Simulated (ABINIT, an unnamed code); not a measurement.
# A GW chain in ABINIT: H (Cmce), part 3 of 3

Wanted: ground state, empty states, screening and self-energy for H (Cmce).

ABINIT 10.8.3.22 (patched build); PBEsol and many-body steps on it, plane waves. Known limits of the many-body steps: not at the basis limit; coarse k mesh.

So far. Step 3 (Bands along the symmetry lines): The gap is 9.148 eV, as in the run before at this level. Step 4 (Empty states on the mesh, 4×4×2 mesh, 100 bands): On this mesh the gap is 9.148 eV.

### 5. Screening, 4×4×2 mesh, 92 bands, screening to 176.9 eV

The RPA dielectric matrix is built and inverted for each q.

This step: RPA screening on PBEsol, plane waves, norm-conserving pseudopotentials.

Input file run.abi:

```
acell 3*1.0 Angstrom
rprim 
  2.623481379900 -2.566904816800 0.000000000000
  2.623481379900 2.566904816800 0.000000000000
  0.000000000000 0.000000000000 4.141818000000
ntypat 1
znucl 1
natom 4
typat 1 1 1 1
xred 
  0.953295630000 0.046704370000 0.068508890000
  0.453295630000 0.546704370000 0.431491110000
  0.546704370000 0.453295630000 0.568508890000
  0.046704370000 0.953295630000 0.931491110000
pp_dirpath "pseudos"
pseudos "H.upf"
ecut 32
ngkpt 4 4 2
nshiftk 1
shiftk 0 0 0
kptopt 1
chksymbreak 0
istwfk *1
occopt 1
irdwfk 1
optdriver 3
nband 92
ecuteps 6.5
inclvkb 2
awtr 1
symchi 1
indata_prefix "in"
outdata_prefix "out"
tmpdata_prefix "tmp"
```

The run is started by

```console
> abinit run.abi > log
```

Numbers of over 12 decimals in the logs are rounded to 6 here.

Output:

```text
.Version 10.8.3.22 of ABINIT. v10.8.2 released Aug 2026.

 Symmetries : space group Cm c a (# 64); Bravais oC (1-face-center ortho.)
[... echo of the input left out ...]
== DATASET  1 ==================================================================
-   mpi_nproc: 1, omp_nthreads: -1 (-1 if OMP is not activated)

--- !DatasetInfo
iteration_state: {dtset: 1, }
dimensions: {natom: 4, nkpt: 14, mband: 92, nsppol: 1, nspinor: 1, nspden: 1, mpw: 3296, }
cutoff_energies: {ecut:  32.0, pawecutdg:  -1.0, }
electrons: {nelect:   4.00000000E+00, charge:   0.00000000E+00, occopt:   1.00000000E+00, tsmear:   1.00000000E-02, }

 SCREENING: Calculation of the susceptibility and dielectric matrices

 Based on a program developped by R.W. Godby, V. Olevano, G. Onida, and L. Reining.
 Incorporated in ABINIT by V. Olevano, G.-M. Rignanese, and M. Torrent.
.Using double precision arithmetic ; gwpc =  8

[... cell and pseudopotentials left out ...]
--------------------------------------------------------------------------------

 ==== K-mesh for the wavefunctions ====
 Number of points in the irreducible wedge :    14
[... list of points left out ...]
 Together with  8 symmetry operations and time-reversal symmetry
 yields    32 points in the full Brillouin Zone.

 ==== Q-mesh for the screening function ====
 Number of points in the irreducible wedge :    14
[... list of points left out ...]
 Together with  8 symmetry operations and time-reversal symmetry
 yields    32 points in the full Brillouin Zone.

 setmesh: FFT mesh size selected  =    30x   30x   32
          total number of points  =        28800

 vcoul_init : cutoff-mode = AUXILIARY_FUNCTION
 q-points for optical limit:   1
     1)      0.000010    0.000020    0.000030

- screening: taking advantage of time-reversal symmetry
- Maximum band index for partially occupied states nbvw = 2
- Remaining bands to be divided among processors   nbcw = 90
- Number of bands treated by each node ~90

 Number of electrons calculated from density =    4.0000; Expected =    4.0000
 average of density, n =  0.010626
 r_s =    2.8218
 omega_plasma =    9.9434 [eV]

 calculating chi0 at frequencies [eV] :
  1    0.000000E+00    0.000000E+00
  2    0.000000E+00    9.943354E+00

--------------------------------------------------------------------------------
  q-point number  1        q = ( 0.000000, 0.000000, 0.000000) [r.l.u.]
--------------------------------------------------------------------------------
[... chi0 elements left out ...]
 For q-point:  0.000010 0.000020 0.000030
  dielectric constant =   1.3815
  dielectric constant without local fields =   1.5020

  Average fulfillment of the sum rule on Im[epsilon] for q-point    1 :     90.20  [%]
[... wings left out ...]
  q-point number  2        q = ( 0.250000, 0.000000, 0.000000) [r.l.u.]
--------------------------------------------------------------------------------
[... chi0 elements left out ...]
  Average fulfillment of the sum rule on Im[epsilon] for q-point    2 :     95.56  [%]

 [... 12 further q-points ...]
```

Numbers from this step:

- ε∞ with local fields, on this mesh, along the program's q direction: 1.381
- the same without local fields: 1.502
- plasma frequency: 9.943 eV
- plane waves in the screening matrix: 277

Local fields lower ε∞ by 8 %. On a Γ-centred mesh this coarse the value itself is usually too large, while a short band sum pulls it down.

### 6. Self-energy, 4×4×2 mesh, 92 bands, screening to 176.9 eV

The self-energy is evaluated for the states that the input lists, and the levels follow from it, in one-shot runs by the linearised quasiparticle equation.

This step: G0W0 on PBEsol, plane waves, norm-conserving pseudopotentials.

Changes to run.abi since step 5:

```diff
@@ -25,8 +25,17 @@
 irdwfk 1
-optdriver 3
+optdriver 4
 nband 92
+gwcalctyp 0
+ecutsigx 32
+symsigma 1
+nkptgw 2
+kptgw 
+  0.0000000000 0.0000000000 0.0000000000
+  0.5000000000 0.0000000000 0.5000000000
+bdgw 
+  1 4
+  1 4
 ecuteps 6.5
-inclvkb 2
-awtr 1
-symchi 1
+irdscr 1
+ppmodel 1
 indata_prefix "in"
```

The run is started by

```console
> abinit run.abi > log
```

Output:

```text
.Version 10.8.3.22 of ABINIT. v10.8.2 released Aug 2026.

 Symmetries : space group Cm c a (# 64); Bravais oC (1-face-center ortho.)
[... echo of the input left out ...]
== DATASET  1 ==================================================================
-   mpi_nproc: 1, omp_nthreads: -1 (-1 if OMP is not activated)

--- !DatasetInfo
iteration_state: {dtset: 1, }
dimensions: {natom: 4, nkpt: 14, mband: 92, nsppol: 1, nspinor: 1, nspden: 1, mpw: 3296, }
cutoff_energies: {ecut:  32.0, pawecutdg:  -1.0, }
electrons: {nelect:   4.00000000E+00, charge:   0.00000000E+00, occopt:   1.00000000E+00, tsmear:   1.00000000E-02, }

 SIGMA: Calculation of the GW corrections

 Based on a program developped by R.W. Godby, V. Olevano, G. Onida, and L. Reining.
 Incorporated in ABINIT by V. Olevano, G.-M. Rignanese, and M. Torrent.
.Using double precision arithmetic ; gwpc =  8

[... cell and pseudopotentials left out ...]
--------------------------------------------------------------------------------

 ==== K-mesh for the wavefunctions ====
 Number of points in the irreducible wedge :    14
[... list of points left out ...]
 Together with  8 symmetry operations and time-reversal symmetry
 yields    32 points in the full Brillouin Zone.

 ==== Q-mesh for screening function ====
 Number of points in the irreducible wedge :    14
[... list of points left out ...]
 Together with  8 symmetry operations and time-reversal symmetry
 yields    32 points in the full Brillouin Zone.

 vcoul_init : cutoff-mode = AUXILIARY_FUNCTION
 q-points for optical limit:   1
     1)      0.000010    0.000020    0.000030
 setmesh: FFT mesh size selected  =    36x   36x   40
          total number of points  =        51840

 Number of electrons calculated from density =    4.0000; Expected =    4.0000
 average of density, n =  0.010626
 r_s =    2.8218
 omega_plasma =    9.9434 [eV]

 === KS Band Gaps ===
  >>>> For spin  1
   Minimum direct gap =   9.7715 [eV], located at k-point      :   0.5000  0.0000  0.5000
   Fundamental gap    =   9.1479 [eV], Top of valence bands at :   0.0000  0.0000  0.0000
                                       Bottom of conduction at :   0.5000  0.0000  0.5000
 SIGMA fundamental parameters:
 PLASMON POLE MODEL  1
 number of plane-waves for SigmaX                 3251
 number of plane-waves for SigmaC and W            277
 number of plane-waves for wavefunctions          3251
 number of bands                                    92
 number of independent spin polarizations            1
 number of spinorial components                      1
 number of k-points in IBZ                          14
 number of q-points in IBZ                          14
 number of symmetry operations                       8
 number of k-points in BZ                           32
 number of q-points in BZ                           32
 number of frequencies for dSigma/dE                 9
 frequency step for dSigma/dE [eV]                0.25
 number of omega for Sigma on real axis              0
 max omega for Sigma on real axis  [eV]           0.00
 zcut for avoiding poles [eV]                     0.10

 EPSILON^-1 parameters (SCR file):
 dimension of the eps^-1 matrix on file            277
 dimension of the eps^-1 matrix used               277
 number of plane-waves for wavefunctions          3251
 number of bands                                    92
 number of q-points in IBZ                          14
 number of frequencies                               2
 number of real frequencies                          1
 number of imag frequencies                          1

 matrix elements of self-energy operator (all in [eV])

 Perturbative Calculation

--- !SelfEnergy_ee
iteration_state: {dtset: 1, }
kpoint     : [   0.000,    0.000,    0.000, ]
spin       : 1
KS_gap     :   11.299
QP_gap     :   17.767
Delta_QP_KS:    6.468
data: !SigmaeeData |
     Band     E0 <VxcDFT>   SigX SigC(E0)      Z dSigC/dE  Sig(E)    E-E0       E
        1 -10.164 -10.554 -16.615   1.001   0.855  -0.170 -14.880  -4.326 -14.490
        2  -8.345 -12.528 -18.089   0.851   0.858  -0.166 -16.567  -4.039 -12.385
        3   2.953  -6.473  -2.230  -1.574   0.910  -0.099  -4.044   2.429   5.383
        4   4.260  -6.867  -3.237  -1.670   0.902  -0.109  -5.099   1.767   6.027

--- !SelfEnergy_ee
iteration_state: {dtset: 1, }
kpoint     : [   0.500,    0.000,    0.500, ]
spin       : 1
KS_gap     :    9.771
QP_gap     :   15.798
Delta_QP_KS:    6.027
data: !SigmaeeData |
     Band     E0 <VxcDFT>   SigX SigC(E0)      Z dSigC/dE  Sig(E)    E-E0       E
        1  -8.969 -11.881 -17.638   0.909   0.857  -0.167 -16.034  -4.153 -13.122
        2  -8.969 -11.881 -17.638   0.909   0.857  -0.167 -16.034  -4.153 -13.122
        3   0.802  -5.191  -1.695  -1.458   0.919  -0.088  -3.317   1.874   2.676
        4   0.802  -5.191  -1.695  -1.458   0.919  -0.088  -3.317   1.874   2.676

== END DATASET(S) ==============================================================
================================================================================

 -outvars: echo values of variables after computation  --------
           etotal      0.0000000000E+00
            nband          92
             nkpt          14
          spgroup          64
 [... the other variables as echoed above ...]

 Calculation completed.
```

This step gave:

```yaml
g0w0_gap_on_the_points_computed: 15.06 eV
starting_gap_on_the_mesh: 9.148 eV
k_of_the_valence_top: 0, 0, 0
k_of_the_conduction_bottom: 0.5, 0, 0.5
z_at_the_valence_top: 0.858
z_at_the_conduction_bottom: 0.919
least_direct_g0w0_gap_on_the_computed_points: 15.80 eV
```

The gap on the mesh goes from 9.15 eV to 15.06 eV, a correction of +5.91 eV.

Limits: finite bands, cutoff and mesh; coarse k mesh. v1 is the top filled band, c1 the lowest empty one. Levels before and after the correction, in eV, zero at the valence-band top of each column:

```tsv
	conduction bottom	valence top
Kohn-Sham	9.15	0.00
G0W0	15.06	0.00
```

```tsv
	level	energy (eV)
Kohn-Sham	Γ v2	-1.819
Kohn-Sham	Γ v1	0.000
Kohn-Sham	Γ c1	11.299
Kohn-Sham	Γ c2	12.605
Kohn-Sham	(0.5 0 0.5) v2-v1	-0.623
Kohn-Sham	(0.5 0 0.5) c1-c2	9.148
G0W0	Γ v2	-2.105
G0W0	Γ v1	0.000
G0W0	Γ c1	17.768
G0W0	Γ c2	18.412
G0W0	(0.5 0 0.5) v2-v1	-0.737
G0W0	(0.5 0 0.5) c1-c2	15.061
```

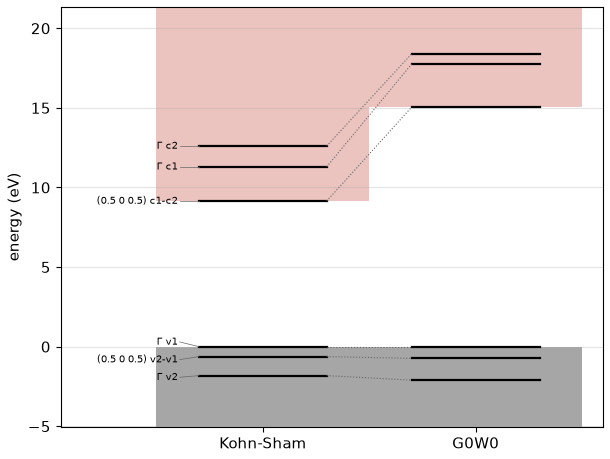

Levels before and after the correction. Shaded: valence and conduction bands.

### 8. What came out

```json
{"PBEsol gap": "9.15 eV, indirect", "G0W0 gap on the mesh": "15.06 eV", "GW settings": "4×4×2 mesh, 92 bands, screening to 176.9 eV, Godby-Needs plasmon pole", "known limits": "not at the basis limit; coarse k mesh"}
```

What this shows: G0W0 moves the gap on the mesh from 9.15 eV to 15.06 eV (+5.91 eV), with Z of 0.86 and 0.92 at the edges. Local fields lower the RPA ε∞ on this mesh from 1.50 to 1.38; a Γ-centred mesh this coarse tends to raise both, most where the direct gap is narrow, while a short band sum lowers them. Only 2 of the mesh's irreducible points were corrected, so a valley elsewhere could overtake. The dearest step here is «empty states on the mesh». Bands and cutoff are finite, so the gap is not at the basis limit. The miss can reach some tenths of an eV and take either sign; the mesh is an error of its own. In the G0W0 run levels were corrected at 2 k points alone, so a gap called «on the mesh» is the least over those, and an edge elsewhere would be missed. The 4×4×2 mesh is coarse for this cell, which bears on the long-range parts of exchange and screening.

[Paths, hosts, dates, memory and timing lines, banners, echoed tables and standing remarks are left out of the program output.]

[Logs are printed without paths, hosts, clocks, repeated set-up lines and the standing remarks that a program may print on its own settings, such as how far it seeks lower states.]

[Runs of the session that timed out or met a known fault of the program may be left out.]

[Hosts, paths, dates, database ids (printed as entryN), source tags and the programs' standing remarks are cut or masked in the printed files.]

[G0W0 gaps are taken among the corrected bands and points alone; a level outside them can change the order at an edge.]

[Where the unnamed code stands beside ABINIT at settings called matched, ABINIT's density can come from a denser mesh and the files from another edition; pairs whose starting gaps differed by over 0.03 eV were left out, so agreement reads better than it is.]
